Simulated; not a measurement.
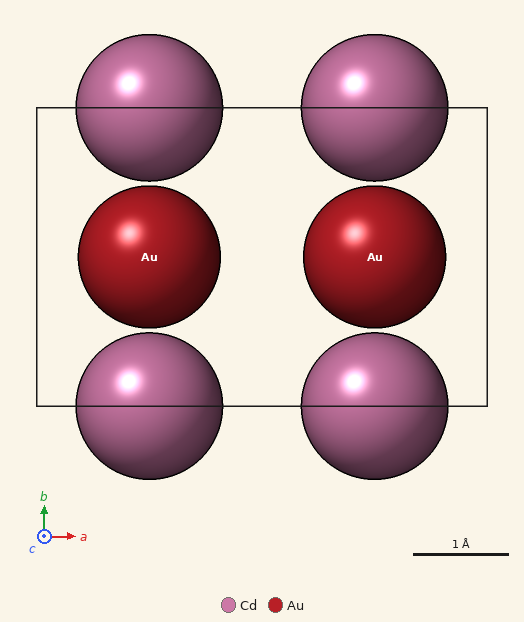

The structure as given in the input (spheres-only view of the cell of the calculation, along the c axis). An atom can appear more than once, as a periodic image.

## Single-point calculation, with input and output: CdAu

System: CdAu (Pmma, 4 atoms in the cell).
Method: DFT PBEsol, scalar-relativistic, plane waves, PAW, no spin polarisation.

The structure derives from an entry of the Crystallography Open Database. Figures and captions count atoms from 1; the log counts them from 0 in places.

Input:
```yaml
crystal:
  lattice:
    - [4.7645, 0.0, 0.0]
    - [0.0, 3.154, 0.0]
    - [0.0, 0.0, 4.8644]
  atoms:
    - { symbol: Cd, position: [0.25, 0.0, 0.312] }
    - { symbol: Cd, position: [0.75, 0.0, 0.688] }
    - { symbol: Au, position: [0.25, 0.5, 0.812] }
    - { symbol: Au, position: [0.75, 0.5, 0.188] }
basis:
  ecutwfc: 420
kpoints:
  mp_grid: { grid: [4, 6, 4] }
hamiltonian:
  xc: pbesol
scf:
  occupations: { method: gaussian, width: 0.1 }
output:
  forces: true
  stress: true
  eigenvalues: true
```

Hardware: 1 thread of Arm Neoverse V1, 24 GiB of memory available, shared host.

Launch command:
```bash
dft run input.yaml --threads 1 --pin off --max-ram 2560MiB --backend cpu --events-out ev --progress --plain --runs-dir out
```

Log:
```
Engine: dft, aarch64-unknown-linux-gnu
Pseudopotentials: kind: paw
Pseudopotential: Cd, paw, valence charge 20, recommended cutoff 420 eV (normal), Cd.paw
Pseudopotential: Au, paw, valence charge 19, recommended cutoff 420 eV (normal), Au.paw
Functional definition: PBEsol
  exchange = pbesol_x
  correlation = pbesol_c
Crystal: 4 atoms, lattice volume = 73.098 Å³
Basis set: ecut = 420 eV, 1437 PW (Γ), exchange–correlation on 64×48×72 points (8 copies of the dense FFT grid, shifted against one another)
Bands: 47, of which v1, the nominal top of the filled ones, is band 39 counted from 1 (38 counted from 0)
Symmetry: 8 space group operations
Space group: Pmma (ITA 51), of the structure as read, at distance tolerance 4.2e-5 Å
k-points: 36 of 96
Non-local potential: Cd, projectors of the file, l = 0: 3, l = 1: 2, l = 2: 2, l = 3: 1
Non-local potential: Au, projectors of the file, l = 0: 3, l = 1: 2, l = 2: 2, l = 3: 1
PAW form: soft (Blöchl's): semilocal exchange-correlation on the pseudo side does not see the compensation charge
PAW frozen core: Cd, regenerated for the run's functional, and the local potential with it (the file was generated under x = pbe(κ = 0.804, μ = 0.2195149727645171), c = pbe(β = 0.06672455060314922))
PAW frozen core: Au, regenerated for the run's functional, and the local potential with it (the file was generated under x = pbe(κ = 0.804, μ = 0.2195149727645171), c = pbe(β = 0.06672455060314922))
PAW one-centre angular grid: Cd, 590 points (default); XC on 64 Gauss nodes
PAW one-centre angular grid: Au, 590 points (default); XC on 64 Gauss nodes
Initial density: superposition of atomic densities (neutral atoms: chi_scale 0, normalization atom), corrected by the library's trained network
Initial wavefunctions: pseudopotential atomic-orbital guess
Functional: x = pbesol(κ = 0.804, μ = 0.12345679012345678), c = pbesol(β = 0.046)
SCF iter   1: F=—  HF=-42383.039707 eV  |F-HF|=—  |Δ(HF+E_count)|=         —  Δρ=5.79e-3  dr2=2.11e-2  ethr=1.77e-3  ⟨swp⟩=6.1  Hψ=5664  notcnv=0  defer=27
preconditioner: auto → Resta (q_TF=auto, 2.758 Å⁻¹)  ε∞=6.8  [insulator: Δε(μ)=0.145 eV  Ē_g=12.209 eV  σ=0.100 eV  W_gap=0.69  n_scr=30 (ndim 8)  ℏωp=29.5 eV  f_vac=0.000  D(μ)=1.36/eV (n_scr^D=4)  ε∞_Penn≈6.8]
SCF iter   2: F=—  HF=-42383.035398 eV  |F-HF|=—  |Δ(HF+E_count)|=   4.31e-3  Δρ=1.97e-3  dr2=2.01e-3  ethr=2.70e-5  ⟨swp⟩=2.4  Hψ=2789  notcnv=0  defer=33
SCF iter   3: F=—  HF=-42383.034872 eV  |F-HF|=—  |Δ(HF+E_count)|=   5.26e-4  Δρ=6.58e-4  dr2=1.66e-4  ethr=2.58e-6  ⟨swp⟩=2.1  Hψ=2271  notcnv=0  defer=18
automatic band count: iteration 3 solves 46 bands in place of 47: the levels show a gap, and the empty bands left out lie too high to hold charge; the band table lists the bands solved (type scf.n_extra_bands for more)
SCF iter   4: F=—  HF=-42383.034850 eV  |F-HF|=—  |Δ(HF+E_count)|=   2.17e-5  Δρ=8.77e-5  dr2=3.91e-6  ethr=2.13e-7  ⟨swp⟩=2.0  Hψ=2914  notcnv=0  defer=18
SCF iter   5: F=—  HF=-42383.034821 eV  |F-HF|=—  |Δ(HF+E_count)|=   2.89e-5  Δρ=2.68e-5  dr2=3.12e-7  ethr=5.01e-9  ⟨swp⟩=2.2  Hψ=2792  notcnv=0  defer=18
SCF iter   6: F=-42383.034821 eV  HF=-42383.034821 eV  |F-HF|=2.74e-8  |Δ(HF+E_count)|=   7.15e-8  Δρ=7.56e-6  dr2=4.05e-8  ethr=1.28e-10  ⟨swp⟩=7.6  Hψ=6657  notcnv=0
SCF 1 converged in 6 iterations: F = -42383.034821 eV  dr2 = 4.05e-8
  greatest PAW one-centre occupation: 1.001 electrons in one spin orbital (limit 2), on the Au atom at site 3 (counted from 0), in its partial waves of l = 0
SCF converged after 6 iterations
Free energy (F): -42383.034821 eV
Harris-Foulkes:  -42383.034821 eV  (|F-HF|=2.74e-8)
Internal energy: -42383.027761 eV  (E = F + TS)
E sigma→0 (E₀):  -42383.031291 eV
Entropy (-TS):   -0.007060 eV (-1.765 meV/atom)
Fermi energy:    18.457345 eV
--- Per-component energies (eV) ---
  E_band       = -1151.351878
  E_kinetic    = 2219.898715
  E_local      = -8916.463353  (includes V_loc(G=0)·N_el)
  E_nonlocal   = 225.062987
  E_hartree    = 4058.588128
  E_xc         = -806.103178
  E_vxc        = -994.004261  (∫ρ·V_xc dr)
  E_paw        = -27156.753708  (= ΣΔE_a)
  E_vpaw       = -1803.033149  (= ΣTr[D̂ρ^β])
  E_aug_tail   = 0.002861  (compensation charges beyond the density's cutoff)
  E_ewald      = -12008.563089
  E_core_change = 1.302878  (= ΣΔE_core)
  E_smearing   = -0.007060  (= −TS)
  E_closure    = -0.000000  (closes the sum)
  Σ components = -42383.034821   (vs F -42383.034821, Δ=0.00e0)
--- Forces (eV/Å), atoms counted from 1 ---
  atom   1  Cd     0.00000000     0.00000000    -0.22881633
  atom   2  Cd     0.00000000     0.00000000     0.22881633
  atom   3  Au     0.00000000     0.00000000     0.14100499
  atom   4  Au     0.00000000     0.00000000    -0.14100499
  max |Σ_I F_I| component: 2.78e-17 eV/Å
--- Stress (GPa, compression-positive) ---
       -0.526154       0.000000       0.000000
        0.000000      -3.629834       0.000000
        0.000000       0.000000       2.523097
  P = ⅓ Tr σ = -0.5443 GPa (-5.443 kbar)
--- Band table (eV; the first three rows and the last of 36) ---
  k-point 0: bands = ["-87.5727", "-87.5706", "-84.4228", "-84.4210", "-45.5230", "-45.5084", "-45.5061", "-45.5058", "-45.5029", "-45.4950", "-38.9906", "-38.9841", "-38.9600", "-38.9473", "-38.9363", "-38.9307", "8.5178", "8.6994", "8.7707", "8.8859", "9.0600", "9.4115", "9.4471", "9.6265", "9.6656", "9.7810", "9.9585", "12.1579", "13.0707", "13.1932", "13.3483", "14.1539", "14.4257", "14.5423", "14.7866", "14.8116", "14.8643", "16.4477", "16.9159", "18.0858", "20.1294", "23.0922", "23.5797", "24.5710", "25.5725", "28.5905"]
  k-point 1: bands = ["-87.5727", "-87.5706", "-84.4228", "-84.4210", "-45.5228", "-45.5084", "-45.5058", "-45.5057", "-45.5031", "-45.4951", "-38.9903", "-38.9837", "-38.9610", "-38.9476", "-38.9363", "-38.9308", "8.8099", "8.8556", "8.9628", "8.9958", "9.0960", "9.4453", "9.5407", "9.6455", "9.7119", "9.7493", "9.8435", "12.0313", "12.9826", "13.1193", "13.2170", "13.6663", "14.1834", "14.3783", "14.4011", "14.5587", "14.8794", "14.8796", "17.6690", "19.5390", "21.3253", "22.2178", "22.2239", "25.4329", "28.6158", "30.0662"]
  k-point 2: bands = ["-87.5727", "-87.5706", "-84.4228", "-84.4210", "-45.5226", "-45.5083", "-45.5058", "-45.5053", "-45.5033", "-45.4953", "-38.9899", "-38.9833", "-38.9620", "-38.9480", "-38.9364", "-38.9309", "8.9037", "8.9967", "9.1037", "9.1543", "9.3493", "9.4885", "9.6552", "9.6784", "9.7082", "9.7450", "10.5050", "10.7416", "12.8410", "12.9753", "13.2718", "13.3488", "13.7722", "14.2099", "14.2142", "14.3407", "14.3780", "14.8928", "19.5307", "19.7888", "20.1980", "20.3752", "26.4554", "27.1014", "27.5351", "27.5791"]
  k-point 35: bands = ["-87.5707", "-87.5707", "-84.4211", "-84.4211", "-45.5244", "-45.5244", "-45.5162", "-45.5162", "-45.4945", "-45.4945", "-38.9866", "-38.9866", "-38.9718", "-38.9718", "-38.9486", "-38.9486", "8.6483", "8.6483", "9.0743", "9.0743", "9.2630", "9.2630", "9.3269", "9.3269", "10.1015", "10.1015", "12.3537", "12.3537", "13.5409", "13.5409", "14.2368", "14.2368", "14.4728", "14.4728", "15.1635", "15.1635", "16.8927", "16.8927", "17.0768", "17.0768", "19.1238", "19.1238", "20.7386", "20.7386", "29.3410", "29.3410"]
```

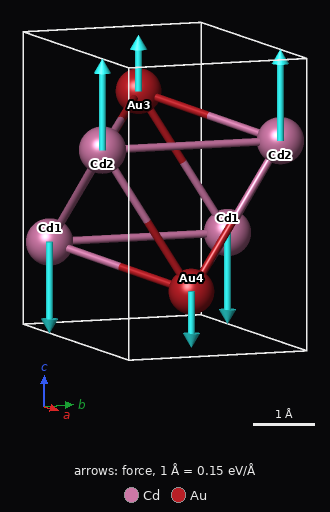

Forces on the atoms as teal arrows (ball-and-stick view of the cell of the calculation, seen slightly off an axis; atoms are numbered from 1 in the order of the input). The largest act on Cd1, Cd2 (0.23 eV/Å); Au3, Au4 (0.14 eV/Å). The geometry is not a stationary point of this energy.

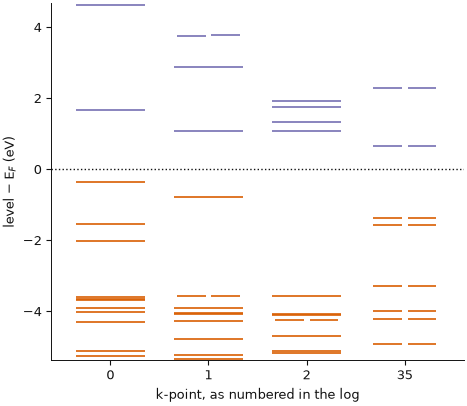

Kohn–Sham levels near the Fermi level (dotted) at the few k-points that the log prints; levels within 0.02 eV of each other stand side by side. The system is metallic on the full mesh.

Summary:

| quantity | value |
| --- | --- |
| outcome | converged |
| space group (tolerance 0.01 Å) | Pmma (51) |
| electrons treated | 78 |
| free energy | −42383.0348 eV |
| Fermi energy | 18.457 eV |
| gap on the k-point mesh | none (metallic) |
| pressure | −0.54 GPa |
| largest force (length of the vector) | 0.229 eV/Å |
| wall time | 6.4 s |
| peak memory | 0.38 GiB |

Remarks:

Spin–orbit coupling is left out, which matters for Au.
